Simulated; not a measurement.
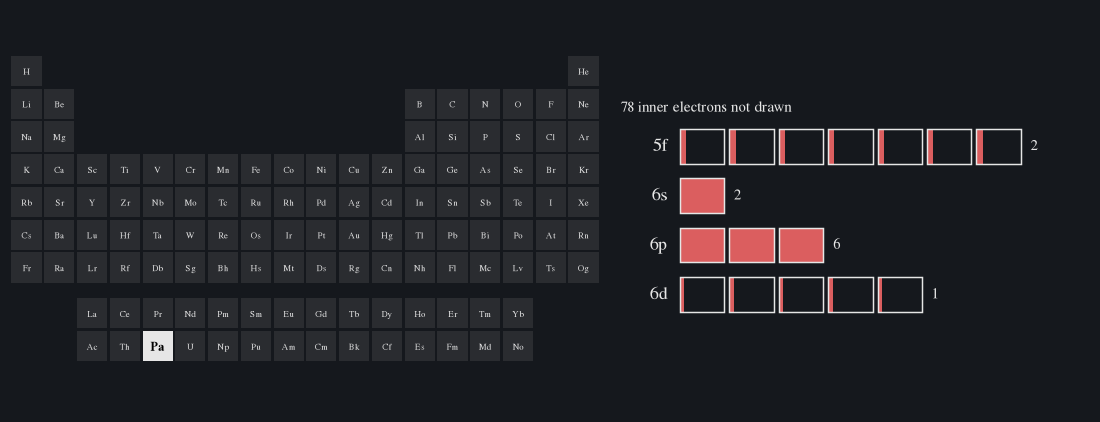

Left, the place of protactinium in the periodic table; right, the outer shells as the input fills them: a box for each of the 2l + 1 orbitals, shaded by the share of the shell that is filled, with the electron count at the right.

**Pa²⁺: atomic calculation**

- system: Pa²⁺ (Z = 91, 89 electrons) in the configuration [Rn] 5f2 6d1 (5f5/2: 2, 6d3/2: 1).
- method: Dirac Kohn-Sham, PBEsol, spin-unpolarised, spherical densities, finite nucleus (the in-house radial solver)

## Key numbers

| quantity | value |
| --- | --- |
| outcome | converged |
| total energy | −27279.0166 hartree |
| kinetic energy | 33167.1831 hartree |
| electron–nucleus energy | −70146.2302 hartree |
| Hartree energy | 10161.8180 hartree |
| exchange–correlation energy | −461.787371 hartree |
| radius at density 0.001 e/bohr³ | 4.08 bohr |
| SCF iterations | 15 |
| hardware | 1 CPU thread, shared host |

## The input
```
Z 91
configuration [Rn] 5f2 6d1
relativity Dirac
functional pbe_sol,pbe_sol
spin unpolarised
j_filling energy
nucleus finite rms 5.6995 fm
c 137.035999084
```

Energies in input and log are in hartree, lengths in bohr (the nuclear radius in fm).

The run was one of a batch that the task file lists, launched with:
```bash
python <driver script> task.json out
```

## Output
```
1s1/2   1   2.0000       -4138.16605687
2s1/2   1   2.0000        -770.08727312
2p1/2   1   2.0000        -743.10506586
2p3/2   1   4.0000        -609.95882134
3s1/2   1   2.0000        -193.97114585
3p1/2   1   2.0000        -181.53532471
3p3/2   1   4.0000        -150.95246499
3d3/2   1   4.0000        -130.88311937
3d5/2   1   6.0000        -124.63810999
4s1/2   1   2.0000         -49.36211748
4p1/2   1   2.0000         -43.74816176
4p3/2   1   4.0000         -35.81725548
4d3/2   1   4.0000         -26.77202630
4d5/2   1   6.0000         -25.30834963
4f5/2   1   6.0000         -13.42859439
4f7/2   1   8.0000         -13.05128523
5s1/2   1   2.0000         -11.21642863
5p1/2   1   2.0000          -9.05218390
5p3/2   1   4.0000          -7.20313531
5d3/2   1   4.0000          -4.02362800
5d5/2   1   6.0000          -3.75112370
5f5/2   1   2.0000          -0.55591703
5f7/2   1   0.0000          -0.52951737
6s1/2   1   2.0000          -2.13127459
6p1/2   1   2.0000          -1.51214043
6p3/2   1   4.0000          -1.20993125
6d3/2   1   1.0000          -0.52301967
6d5/2   1   0.0000          -0.49929401
Etot -27279.01655421044
Ekin 33167.183074279834
Encl -70146.23021566728
Eh 10161.817958295545
Exc -461.78737111853724
err 3.870839882969209e-09
it 15
```

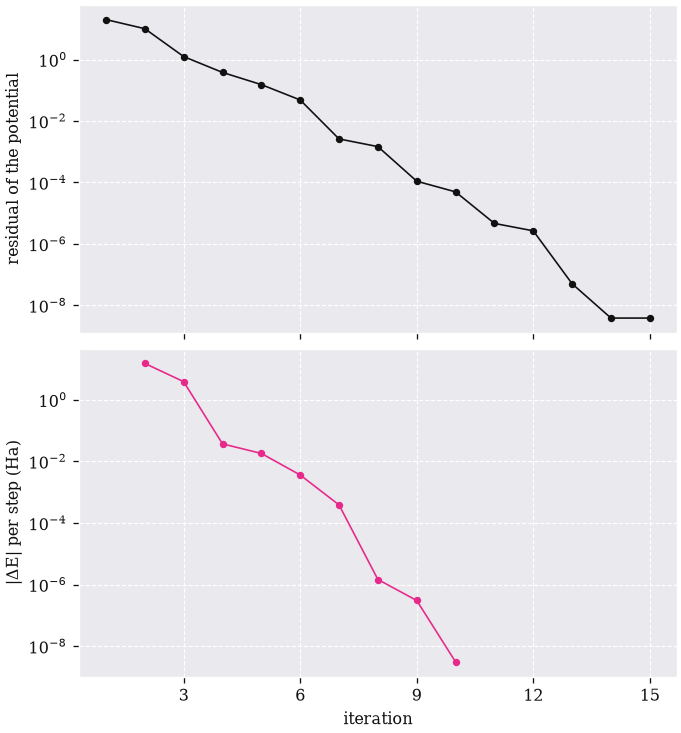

Convergence: residual of the potential and change of the energy from step to step (the smallest changes aren't drawn) against the iteration. The residual falls almost steadily, with no more than small rises or pauses. It goes from 20 to 3.9×10⁻⁹ in 15 steps.

## Orbitals

| orbital | occupation | energy (eV) | ⟨r⟩ (bohr) | outer maximum (bohr) |
| --- | --- | --- | --- | --- |
| 1s | 2 | −112605.2 | 0.01389 | 0.00829 |
| 2s | 2 | −20955.1 | 0.05752 | 0.0494 |
| 2p1/2 | 2 | −20220.9 | 0.04661 | 0.0353 |
| 2p3/2 | 4 | −16597.8 | 0.05670 | 0.0441 |
| 3s | 2 | −5278.2 | 0.1497 | 0.139 |
| 3p1/2 | 2 | −4939.8 | 0.1406 | 0.129 |
| 3p3/2 | 4 | −4107.6 | 0.1588 | 0.147 |
| 3d3/2 | 4 | −3561.5 | 0.1370 | 0.113 |
| 3d5/2 | 6 | −3391.6 | 0.1424 | 0.117 |
| 4s | 2 | −1343.2 | 0.3259 | 0.310 |
| 4p1/2 | 2 | −1190.4 | 0.3243 | 0.306 |
| 4p3/2 | 4 | −974.637 | 0.3606 | 0.340 |
| 4d3/2 | 4 | −728.504 | 0.3579 | 0.328 |
| 4d5/2 | 6 | −688.675 | 0.3689 | 0.338 |
| 4f5/2 | 6 | −365.411 | 0.3597 | 0.289 |
| 4f7/2 | 8 | −355.144 | 0.3652 | 0.293 |
| 5s | 2 | −305.215 | 0.6830 | 0.648 |
| 5p1/2 | 2 | −246.322 | 0.7116 | 0.667 |
| 5p3/2 | 4 | −196.007 | 0.7911 | 0.739 |
| 5d3/2 | 4 | −109.488 | 0.8918 | 0.803 |
| 5d5/2 | 6 | −102.073 | 0.9204 | 0.827 |
| 6s | 2 | −57.995 | 1.513 | 1.39 |
| 6p1/2 | 2 | −41.147 | 1.692 | 1.52 |
| 6p3/2 | 4 | −32.924 | 1.918 | 1.71 |
| 5f5/2 | 2 | −15.127 | 1.530 | 1.10 |
| 5f7/2 | 0 | −14.409 | 1.574 | 1.13 |
| 6d3/2 | 1 | −14.232 | 2.743 | 2.30 |
| 6d5/2 | 0 | −13.586 | 2.847 | 2.39 |

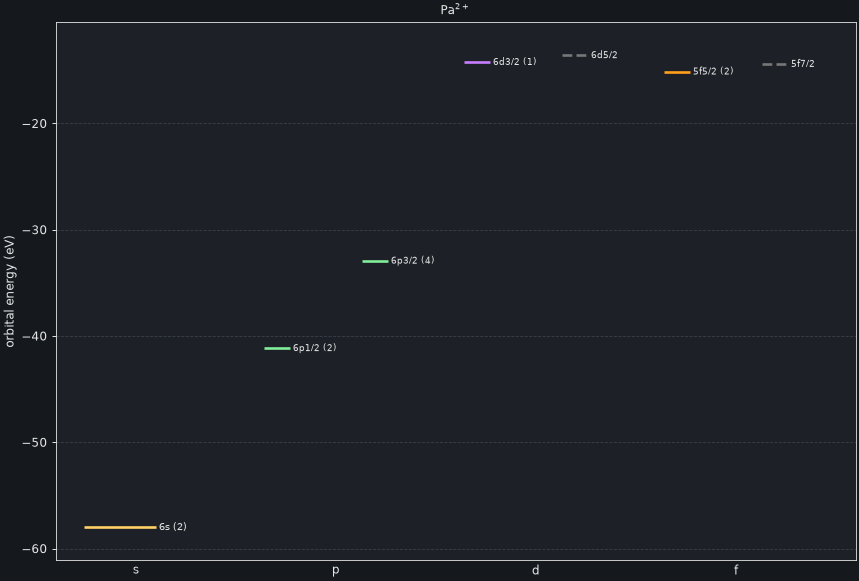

The outer levels are drawn by angular momentum (occupations in brackets, the lower j at the left of each column, empty levels dashed). The highest occupied level is 6d3/2 at −14.2 eV. The highest 4 occupied levels, from the top down, are 6d3/2 (−14.2 eV), 5f5/2 (−15.1 eV), 6p3/2 (−32.9 eV), 6p1/2 (−41.1 eV). The lowest empty level drawn is 5f7/2 at −14.4 eV, below the highest occupied one, so this filling isn't the aufbau one. Spin-orbit splittings: 6d 0.646 eV, 5f 0.718 eV, 6p 8.22 eV. The order isn't aufbau: the empty 5f7/2 level lies under the highest occupied one.

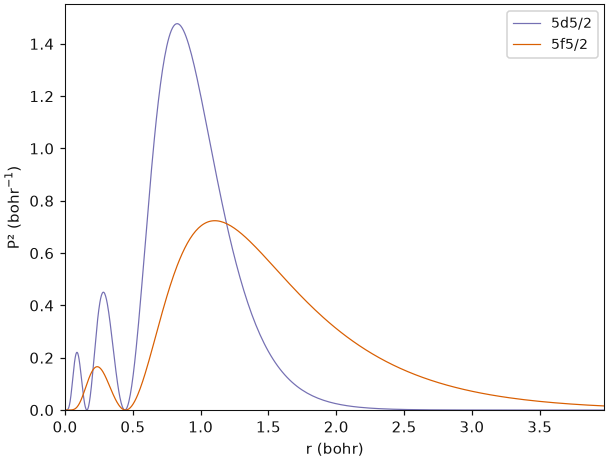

The radial probability densities P² (large components) of 5f5/2 and 5d5/2. 5d5/2: outer maximum at 0.827 bohr, ⟨r⟩ = 0.920 bohr, 2 nodes, eigenvalue −102.1 eV; 5f5/2: outer maximum at 1.10 bohr, ⟨r⟩ = 1.53 bohr, 1 node, eigenvalue −15.1 eV.

The run behind this took 0.26 s of wall time on one thread (processor not recorded).
